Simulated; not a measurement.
System: Cs3SbAs2, space group P6/mmm, 6 atoms in the cell.

```cif
data_structure
_symmetry_space_group_name_H-M 'P6/mmm'
_symmetry_Int_Tables_number 191
_cell_length_a 6.8825
_cell_length_b 6.8825
_cell_length_c 5.9905
_cell_angle_alpha 90.000
_cell_angle_beta 90.000
_cell_angle_gamma 120.000
_cell_volume 245.74
loop_
_atom_site_label
_atom_site_type_symbol
_atom_site_symmetry_multiplicity
_atom_site_Wyckoff_symbol
_atom_site_fract_x
_atom_site_fract_y
_atom_site_fract_z
_atom_site_occupancy
Cs1 Cs 3 g 0.00000 0.50000 0.50000 1
Sb1 Sb 1 a 0.00000 0.00000 0.00000 1
As1 As 2 c 0.66667 0.33333 0.00000 1
```

DFT PBE, scalar-relativistic, plane waves, PAW, no spin polarisation, 6×6×6 k mesh, Gaussian smearing of 0.1 eV.

What will the band structure and density of states look like? The path is Γ–M–K–Γ–A–L–H–A|L–M|H–K.

A metal: bands cross the Fermi level along this path. The last band that the electron count would fill rises to 0.10 eV above the Fermi level between K and Γ, leaving holes there, and the next band dips to 0.48 eV below it between Γ and A, holding electrons: an overlap of 0.58 eV. At Γ the nearest levels lie 0.31 eV below and 0.41 eV above the Fermi level. The density of states at the Fermi level isn't well fixed here: it changes fast, and within 0.3 eV it runs from 2.2 to 8.8 per eV and cell.

The structure is an invented one, so it need not be a known or stable phase.

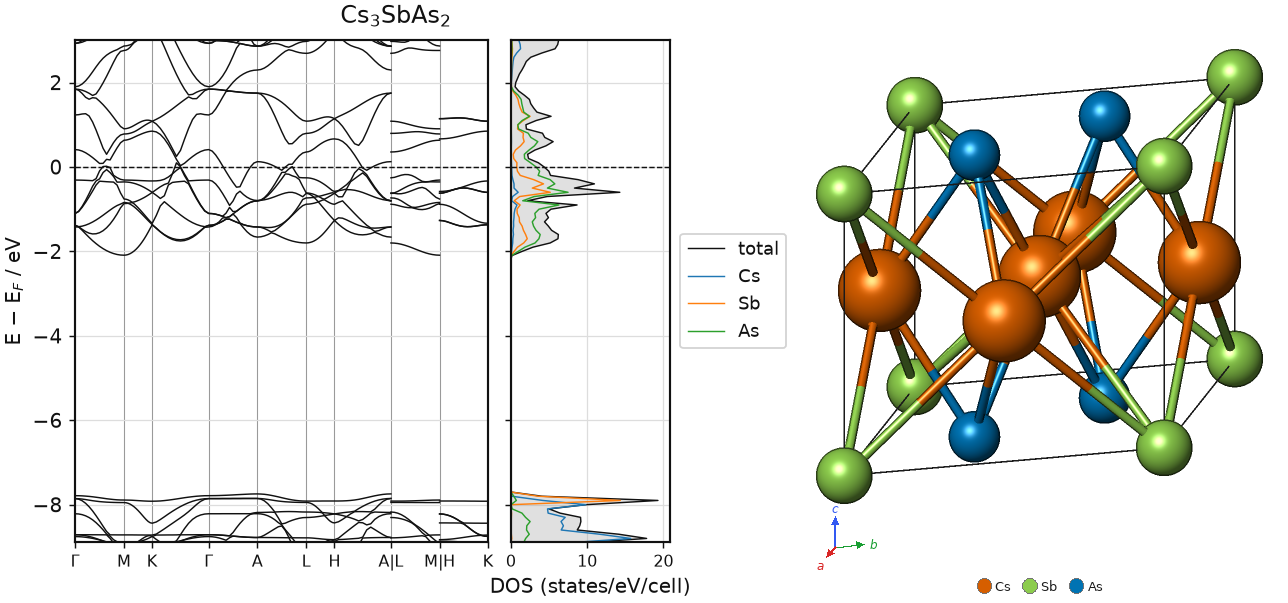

Band structure and density of states, beside the structure. Energies are counted from the Fermi level. The partial curves are projected on Löwdin-orthogonalised atomic shells; they sum to less than the total at higher energies, where shells without a projector contribute.

Time and hardware: the PBE single point behind this (6 atoms in its input) took 1.9 min of wall time on one thread of Arm Neoverse V1, with a peak memory of 1.1 GiB. Launch command: `dft run input.yaml --threads 1 --pin off --max-ram 2048MiB --backend cpu --events-out ev --progress --plain --runs-dir out`. The host was shared, so the time is rough. The program was a development build.
